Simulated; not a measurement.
# CrSBr: a series of runs

A sequence of runs on CrSBr, in the order made. Open shells can settle in several states, so each run is read by itself.

Computed with an electronic-structure code (DFT r2SCAN, scalar-relativistic, plane waves, PAW, unless a step's input says otherwise).

## (1) The starting structure

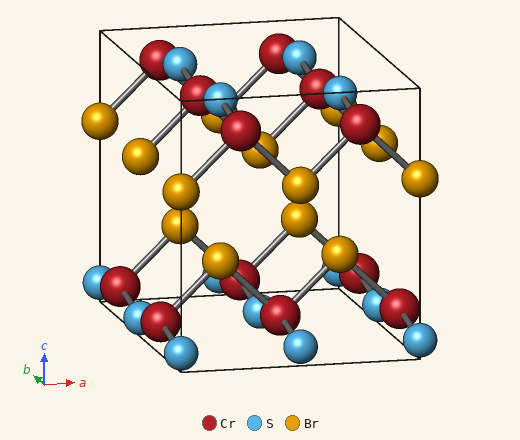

The starting structure, seen slightly off an axis (chromium red, sulfur blue, bromine amber). Atoms on the faces are drawn again on the opposite ones.

Coordinates:

```xyz
24
Lattice="7.0214 0.0000 0.0000 0.0000 9.4925 0.0000 0.0000 0.0000 7.9162" Properties=species:S:1:pos:R:3 pbc="T T T"
Cr    1.7553    0.0000    6.9563
Cr    1.7553    4.7462    6.9563
Cr    5.2660    0.0000    6.9563
Cr    5.2660    4.7462    6.9563
Cr    0.0000    2.3731    0.9599
Cr    0.0000    7.1193    0.9599
Cr    3.5107    2.3731    0.9599
Cr    3.5107    7.1193    0.9599
S     1.7553    2.3731    7.3581
S     1.7553    7.1193    7.3581
S     5.2660    2.3731    7.3581
S     5.2660    7.1193    7.3581
S     0.0000    0.0000    0.5581
S     0.0000    4.7462    0.5581
S     3.5107    0.0000    0.5581
S     3.5107    4.7462    0.5581
Br    0.0000    0.0000    5.2719
Br    0.0000    4.7462    5.2719
Br    3.5107    0.0000    5.2719
Br    3.5107    4.7462    5.2719
Br    1.7553    2.3731    2.6443
Br    1.7553    7.1193    2.6443
Br    5.2660    2.3731    2.6443
Br    5.2660    7.1193    2.6443
```

## (2) P4

Input file input.yaml:

```yaml
crystal:
  lattice:
    - [7.02138, 0.0, 0.0]
    - [0.0, 9.49246, 0.0]
    - [0.0, 0.0, 7.9162]
  atoms:
    - { symbol: Cr, position: [0.25, 0.0, 0.8787434], spin: 3.0 }
    - { symbol: Cr, position: [0.25, 0.5, 0.8787434], spin: -3.0 }
    - { symbol: Cr, position: [0.75, 0.0, 0.8787434], spin: 3.0 }
    - { symbol: Cr, position: [0.75, 0.5, 0.8787434], spin: -3.0 }
    - { symbol: Cr, position: [0.0, 0.25, 0.1212566], spin: 3.0 }
    - { symbol: Cr, position: [0.0, 0.75, 0.1212566], spin: -3.0 }
    - { symbol: Cr, position: [0.5, 0.25, 0.1212566], spin: 3.0 }
    - { symbol: Cr, position: [0.5, 0.75, 0.1212566], spin: -3.0 }
    - { symbol: S, position: [0.25, 0.25, 0.92950143] }
    - { symbol: S, position: [0.25, 0.75, 0.92950143] }
    - { symbol: S, position: [0.75, 0.25, 0.92950143] }
    - { symbol: S, position: [0.75, 0.75, 0.92950143] }
    - { symbol: S, position: [0.0, 0.0, 0.07049857] }
    - { symbol: S, position: [0.0, 0.5, 0.07049857] }
    - { symbol: S, position: [0.5, 0.0, 0.07049857] }
    - { symbol: S, position: [0.5, 0.5, 0.07049857] }
    - { symbol: Br, position: [0.0, 0.0, 0.66595786] }
    - { symbol: Br, position: [0.0, 0.5, 0.66595786] }
    - { symbol: Br, position: [0.5, 0.0, 0.66595786] }
    - { symbol: Br, position: [0.5, 0.5, 0.66595786] }
    - { symbol: Br, position: [0.25, 0.25, 0.33404214] }
    - { symbol: Br, position: [0.25, 0.75, 0.33404214] }
    - { symbol: Br, position: [0.75, 0.25, 0.33404214] }
    - { symbol: Br, position: [0.75, 0.75, 0.33404214] }
magnetization:
  spin_polarized: true
scf:
  occupations: { method: gaussian, width: 0.02 }
output:
  forces: true
  stress: true
  populations: true
hamiltonian:
  xc: r2scan
kpoints:
  mp_grid: { grid: [4, 3, 3] }
```

Command:

```bash
$ dft run input.yaml --threads 4 --pin off --max-ram 9216MiB --backend cpu --events-out ev --progress --plain --runs-dir out
```

The log of the run, cut to the lines that bear on the results:

```text
Warning: RAYON_NUM_THREADS=4 ignored (pool sized by the plan → 4); use --threads N
[...]
Pseudopotentials: kind: paw
Pseudopotential: Cr, paw, valence charge 14, recommended cutoff 500 eV (meta_gga), Cr.paw
Pseudopotential: S, paw, valence charge 6, recommended cutoff 500 eV (meta_gga), S.paw
Pseudopotential: Br, paw, valence charge 7, recommended cutoff 500 eV (meta_gga), Br.paw
Functional definition: r2SCAN
[...]
Crystal: 24 atoms, lattice volume = 527.616 Å³
Basis set: ecut = 500 eV, 13411 PW (Γ), exchange–correlation on 216×288×240 points (64 copies of the dense FFT grid, shifted against one another)
Bands: 144, of which v1, the nominal top of the filled ones, is band 108 counted from 1 (107 counted from 0)
Symmetry: 8 space group operations
Space group: P21/m (ITA 11), of the structure as read, at distance tolerance 8.1e-5 Å
Magnetic group: BNS 11.55 (UNI 62), of the structure as read, at distance tolerance 8.1e-5 Å
k-points: 15 of 36
[...]
Starting moments: Σ|m| = 24 μB on 8 of 24 sites
Starting magnetic order: antiferromagnet; a translation exchanges its spin sublattices: spin-degenerate at every k-point
[...]
SCF iter   1: F=—  HF=-56691.705665 eV  |F-HF|=—  |Δ(HF+E_count)|=         —  Δρ=3.75e-2 (↑3.75e-2 ↓3.75e-2)  dr2=1.29e2  dr2_τ=3.86e-1  dr2_m=1.80e0  M=0.000 μB ∫|m|=25.205 μB  β_m=0.30  ethr=3.10e-3  ⟨swp⟩=7.4  Hψ=9218  notcnv=0  defer=130
[...]
spin=Collinear: Kerker preconditioning applied to the charge; magnetization (m = ρ↑ − ρ↓) channel mixes plain (no charge-response kernel on spin).
[...]
WARN: an SCF from ferromagnetic starting moments (-3.00, -3.00, -3.00, -3.00, -3.00, -3.00, -3.00, -3.00, 0.00, 0.00, 0.00, 0.00, 0.00, 0.00, 0.00, 0.00, 0.00, 0.00, 0.00, 0.00, 0.00, 0.00, 0.00, 0.00 Bohr magnetons, atom by atom) was not made, by what the run has read of turns of its [...]
Free energy (F): -56675.705181 eV
[...]
E sigma→0 (E₀):  -56675.705181 eV
Fermi energy:    6.595731 eV
[...]
--- Forces (eV/Å), atoms counted from 1 ---
  atom   1  Cr     0.00000000    -0.00807049     0.03643225
  atom   2  Cr     0.00000000    -0.00807049     0.03643225
  atom   3  Cr     0.00000000    -0.00807049     0.03643225
  atom   4  Cr     0.00000000    -0.00807049     0.03643225
  atom   5  Cr     0.00000000     0.00807049    -0.03643225
  atom   6  Cr     0.00000000     0.00807049    -0.03643225
  atom   7  Cr     0.00000000     0.00807049    -0.03643225
  atom   8  Cr     0.00000000     0.00807049    -0.03643225
[...]
--- Stress (GPa, compression-positive) ---
        6.379778       0.000000       0.000000
        0.000000       1.982022       0.204843
        0.000000       0.204858       8.803786
  P = ⅓ Tr σ = 5.7219 GPa (57.219 kbar)
--- Band table (eV; the first three rows and the last of 30) ---
[...]
--- Löwdin populations: 24 sites ---
  site symbol       q [e]    m [muB]
     0     Cr     13.2296     2.9878
     1     Cr     13.2296    -2.9878
     2     Cr     13.2296     2.9878
     3     Cr     13.2296    -2.9878
     4     Cr     13.2296     2.9878
     5     Cr     13.2296    -2.9878
     6     Cr     13.2296     2.9878
     7     Cr     13.2296    -2.9878
     8      S      6.3920    -0.0852
     9      S      6.3920     0.0852
    10      S      6.3920    -0.0852
    11      S      6.3920     0.0852
    12      S      6.3920    -0.0852
    13      S      6.3920     0.0852
    14      S      6.3920    -0.0852
    15      S      6.3920     0.0852
    16     Br      7.2161     0.0343
    17     Br      7.2161    -0.0343
    18     Br      7.2161     0.0343
    19     Br      7.2161    -0.0343
    20     Br      7.2161     0.0343
    21     Br      7.2161    -0.0343
    22     Br      7.2161     0.0343
    23     Br      7.2161    -0.0343
  spilling = 0.006011 (of n_electrons = 216.000000)
```

Caution: the run may have ended on a state that is not the lowest.

It took 2.5 min on 4 threads of Intel Xeon Platinum 8259CL at 2.50GHz (Skylake/Cascade Lake), shared host; peak memory 4.3 GiB.

## (3) R8

Input file input.yaml:

```yaml
crystal:
  lattice:
    - [3.51069, 0.0, 0.0]
    - [0.0, 18.98492, 0.0]
    - [0.0, 0.0, 7.9162]
  atoms:
    - { symbol: Cr, position: [0.5, 0.0, 0.8787434], spin: 3.0 }
    - { symbol: Cr, position: [0.5, 0.25, 0.8787434], spin: 3.0 }
    - { symbol: Cr, position: [0.5, 0.5, 0.8787434], spin: 3.0 }
    - { symbol: Cr, position: [0.5, 0.75, 0.8787434], spin: -3.0 }
    - { symbol: Cr, position: [0.0, 0.125, 0.1212566], spin: -3.0 }
    - { symbol: Cr, position: [0.0, 0.375, 0.1212566], spin: -3.0 }
    - { symbol: Cr, position: [0.0, 0.625, 0.1212566], spin: 3.0 }
    - { symbol: Cr, position: [0.0, 0.875, 0.1212566], spin: 3.0 }
    - { symbol: S, position: [0.5, 0.125, 0.92950143] }
    - { symbol: S, position: [0.5, 0.375, 0.92950143] }
    - { symbol: S, position: [0.5, 0.625, 0.92950143] }
    - { symbol: S, position: [0.5, 0.875, 0.92950143] }
    - { symbol: S, position: [0.0, 0.0, 0.07049857] }
    - { symbol: S, position: [0.0, 0.25, 0.07049857] }
    - { symbol: S, position: [0.0, 0.5, 0.07049857] }
    - { symbol: S, position: [0.0, 0.75, 0.07049857] }
    - { symbol: Br, position: [0.0, 0.0, 0.66595786] }
    - { symbol: Br, position: [0.0, 0.25, 0.66595786] }
    - { symbol: Br, position: [0.0, 0.5, 0.66595786] }
    - { symbol: Br, position: [0.0, 0.75, 0.66595786] }
    - { symbol: Br, position: [0.5, 0.125, 0.33404214] }
    - { symbol: Br, position: [0.5, 0.375, 0.33404214] }
    - { symbol: Br, position: [0.5, 0.625, 0.33404214] }
    - { symbol: Br, position: [0.5, 0.875, 0.33404214] }
magnetization:
  spin_polarized: true
scf:
  occupations: { method: gaussian, width: 0.02 }
output:
  forces: true
  stress: true
  populations: true
hamiltonian:
  xc: r2scan
kpoints:
  mp_grid: { grid: [8, 2, 3] }
```

Command:

```bash
$ dft run input.yaml --threads 4 --pin off --max-ram 9216MiB --backend cpu --events-out ev --progress --plain --runs-dir out
```

The log of the run, cut to the lines that bear on the results:

```text
Warning: RAYON_NUM_THREADS=4 ignored (pool sized by the plan → 4); use --threads N
[...]
[... 5 set-up lines as earlier in the session ...]
[...]
Crystal: 24 atoms, lattice volume = 527.616 Å³
Basis set: ecut = 500 eV, 13453 PW (Γ), exchange–correlation on 108×576×240 points (64 copies of the dense FFT grid, shifted against one another)
Bands: 144, of which v1, the nominal top of the filled ones, is band 108 counted from 1 (107 counted from 0)
Symmetry: 4 space group operations
Space group: Pmm2 (ITA 25), of the structure as read, at distance tolerance 8.1e-5 Å
Magnetic group: BNS 25.57 (UNI 155), of the structure as read, at distance tolerance 8.1e-5 Å
k-points: 20 of 48 (time reversal used)
[...]
Starting moments: Σ|m| = 24 μB on 8 of 24 sites
[...]
WARN: an SCF from ferromagnetic starting moments (3.00, 3.00, 3.00, 3.00, 3.00, 3.00, 3.00, 3.00, 0.00, 0.00, 0.00, 0.00, 0.00, 0.00, 0.00, 0.00, 0.00, 0.00, 0.00, 0.00, 0.00, 0.00, 0.00, 0.00 Bohr magnetons, atom by atom) was not made, by what the run has read of turns of its moments [...]
        6.387736       0.000000       0.000000
        0.000000       1.940715       0.000000
        0.000000       0.000000       8.779642
  P = ⅓ Tr σ = 5.7027 GPa (57.027 kbar)
--- Band table (eV; the first three rows and the last of 40) ---
[...]
--- Löwdin populations: 24 sites ---
  site symbol       q [e]    m [muB]
     0     Cr     13.2312     2.9950
     1     Cr     13.2313     2.9634
     2     Cr     13.2312     2.9950
     3     Cr     13.2293    -2.9481
     4     Cr     13.2300    -2.9516
     5     Cr     13.2300    -2.9516
     6     Cr     13.2315     2.9981
     7     Cr     13.2315     2.9981
     8      S      6.3959     0.0243
     9      S      6.3959     0.0243
    10      S      6.3897    -0.0825
    11      S      6.3897    -0.0825
    12      S      6.3911    -0.0797
    13      S      6.3939    -0.0211
    14      S      6.3911    -0.0797
    15      S      6.3957     0.0322
    16     Br      7.2162     0.0325
    17     Br      7.2134     0.0277
    18     Br      7.2162     0.0325
    19     Br      7.2130    -0.0305
    20     Br      7.2131    -0.0292
    21     Br      7.2131    -0.0292
    22     Br      7.2162     0.0325
    23     Br      7.2162     0.0325
  spilling = 0.005990 (of n_electrons = 216.000000)
```

Caution: the run may have ended on a state that is not the lowest.

It took 5.8 min on 4 threads of Intel Xeon Platinum 8259CL at 2.50GHz (Skylake/Cascade Lake), shared host; peak memory 4.6 GiB.

## (4) Q12

Input file input.yaml:

```yaml
crystal:
  lattice:
    - [14.04276, 0.0, 0.0]
    - [0.0, 4.74623, 0.0]
    - [0.0, 0.0, 7.9162]
  atoms:
    - { symbol: Cr, position: [0.125, 0.0, 0.8787434], spin: 3.0 }
    - { symbol: Cr, position: [0.375, 0.0, 0.8787434], spin: 3.0 }
    - { symbol: Cr, position: [0.625, 0.0, 0.8787434], spin: 3.0 }
    - { symbol: Cr, position: [0.875, 0.0, 0.8787434], spin: 3.0 }
    - { symbol: Cr, position: [0.0, 0.5, 0.1212566], spin: -3.0 }
    - { symbol: Cr, position: [0.25, 0.5, 0.1212566], spin: -3.0 }
    - { symbol: Cr, position: [0.5, 0.5, 0.1212566], spin: -3.0 }
    - { symbol: Cr, position: [0.75, 0.5, 0.1212566], spin: -3.0 }
    - { symbol: S, position: [0.125, 0.5, 0.92950143] }
    - { symbol: S, position: [0.375, 0.5, 0.92950143] }
    - { symbol: S, position: [0.625, 0.5, 0.92950143] }
    - { symbol: S, position: [0.875, 0.5, 0.92950143] }
    - { symbol: S, position: [0.0, 0.0, 0.07049857] }
    - { symbol: S, position: [0.25, 0.0, 0.07049857] }
    - { symbol: S, position: [0.5, 0.0, 0.07049857] }
    - { symbol: S, position: [0.75, 0.0, 0.07049857] }
    - { symbol: Br, position: [0.0, 0.0, 0.66595786] }
    - { symbol: Br, position: [0.25, 0.0, 0.66595786] }
    - { symbol: Br, position: [0.5, 0.0, 0.66595786] }
    - { symbol: Br, position: [0.75, 0.0, 0.66595786] }
    - { symbol: Br, position: [0.125, 0.5, 0.33404214] }
    - { symbol: Br, position: [0.375, 0.5, 0.33404214] }
    - { symbol: Br, position: [0.625, 0.5, 0.33404214] }
    - { symbol: Br, position: [0.875, 0.5, 0.33404214] }
magnetization:
  spin_polarized: true
scf:
  occupations: { method: gaussian, width: 0.02 }
output:
  forces: true
  stress: true
  populations: true
  write_density: true
  write_potential: true
  elf: true
  volumetric_format: npy
hamiltonian:
  xc: r2scan
kpoints:
  mp_grid: { grid: [2, 6, 3] }
```

Command:

```bash
$ dft run input.yaml --threads 4 --pin off --max-ram 9216MiB --backend cpu --events-out ev --progress --plain --runs-dir out
```

The log of the run, cut to the lines that bear on the results:

```text
Warning: RAYON_NUM_THREADS=4 ignored (pool sized by the plan → 4); use --threads N
[...]
[... 5 set-up lines as earlier in the session ...]
[...]
Crystal: 24 atoms, lattice volume = 527.616 Å³
Basis set: ecut = 500 eV, 13447 PW (Γ), exchange–correlation on 432×144×240 points (64 copies of the dense FFT grid, shifted against one another)
Bands: 144, of which v1, the nominal top of the filled ones, is band 108 counted from 1 (107 counted from 0)
Symmetry: 16 space group operations
[... 1 set-up line as earlier in the session ...]
Magnetic group: BNS 59.408 (UNI 506), of the structure as read, at distance tolerance 8.1e-5 Å
k-points: 16 of 36 (time reversal used)
[...]
Starting moments: Σ|m| = 24 μB on 8 of 24 sites
[...]
WARN: an SCF from ferromagnetic starting moments (-3.00, -3.00, -3.00, -3.00, -3.00, -3.00, -3.00, -3.00, 0.00, 0.00, 0.00, 0.00, 0.00, 0.00, 0.00, 0.00, 0.00, 0.00, 0.00, 0.00, 0.00, 0.00, 0.00, 0.00 Bohr magnetons, atom by atom) was not made, by what the run has read of turns of its [...]
        6.407303       0.000000       0.000000
        0.000000       1.921630       0.000000
       -0.000000       0.000000       8.792726
  P = ⅓ Tr σ = 5.7072 GPa (57.072 kbar)
--- Band table (eV; the first three rows and the last of 32) ---
[...]
--- Löwdin populations: 24 sites ---
  site symbol       q [e]    m [muB]
     0     Cr     13.2301     2.9543
     1     Cr     13.2301     2.9543
     2     Cr     13.2301     2.9543
     3     Cr     13.2301     2.9543
     4     Cr     13.2301    -2.9543
     5     Cr     13.2301    -2.9543
     6     Cr     13.2301    -2.9543
     7     Cr     13.2301    -2.9543
     8      S      6.3957     0.0170
     9      S      6.3957     0.0170
    10      S      6.3957     0.0170
    11      S      6.3957     0.0170
    12      S      6.3957    -0.0170
    13      S      6.3957    -0.0170
    14      S      6.3957    -0.0170
    15      S      6.3957    -0.0170
    16     Br      7.2131     0.0278
    17     Br      7.2131     0.0278
    18     Br      7.2131     0.0278
    19     Br      7.2131     0.0278
    20     Br      7.2131    -0.0278
    21     Br      7.2131    -0.0278
    22     Br      7.2131    -0.0278
    23     Br      7.2131    -0.0278
  spilling = 0.005967 (of n_electrons = 216.000000)
```

Caution: the run may have ended on a state that is not the lowest.

Run time: 3.9 min. Hardware: 4 threads of Intel Xeon Platinum 8259CL at 2.50GHz (Skylake/Cascade Lake), shared host; peak memory 4.2 GiB.

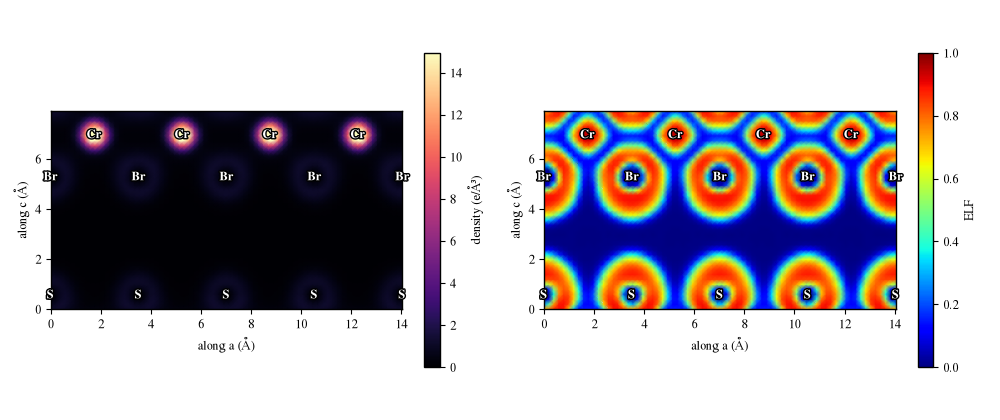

Density (left) and ELF (right) in a lattice plane of the grid's cell (edges 14.04 and 7.92 Å, at 0.000 of the third edge), which holds Cr and S and Br. Only atoms in the plane are labelled; the density scale stops at 14.94 e/Å³. Both are smooth fields of the valence electrons: close to the nuclei they are not physical.

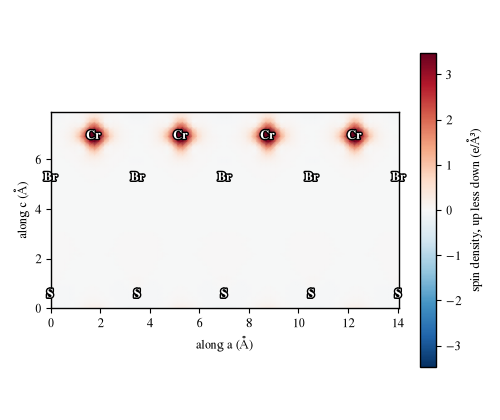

Spin density in a lattice plane of the grid's cell (edges 14.04 and 7.92 Å, at 0.000 of the third edge), which holds Cr and S and Br.

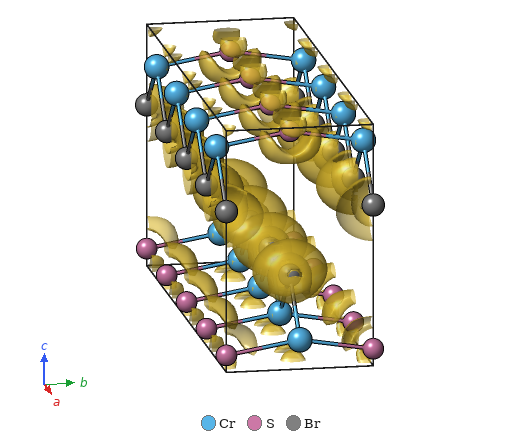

Surface of ELF = 0.85, drawn in one cell.

Outside the cores ELF peaks at 0.91 beside S, off the lines to its neighbours, 0.9 Å from S; 0.91 beside Br, off the lines to its neighbours, 0.9 Å from Br; 0.90 on the S–Cr line, 0.8 Å from S.

## (5) Results

| step | level | volume (Å³/atom) | pressure (GPa) | gap on the mesh (eV) | largest spin moment (μB) | time |
| --- | --- | --- | --- | --- | --- | --- |
| 2 | r2SCAN, scalar-relativistic | 21.984 | 5.7 | 1.72 | 2.66 | 2.5 min |
| 3 | r2SCAN, scalar-relativistic | 21.984 | 5.7 | 1.37 | 2.67 | 5.8 min |
| 4 | r2SCAN, scalar-relativistic | 21.984 | 5.7 | 1.11 | 2.63 | 3.9 min |

Each row holds for the state that its run reached, which need not be the ground state, so the rows aren't joined into a trend here.

These are semilocal Kohn-Sham gaps, which aren't the measured quantity. Such gaps usually fall short of the measured ones.
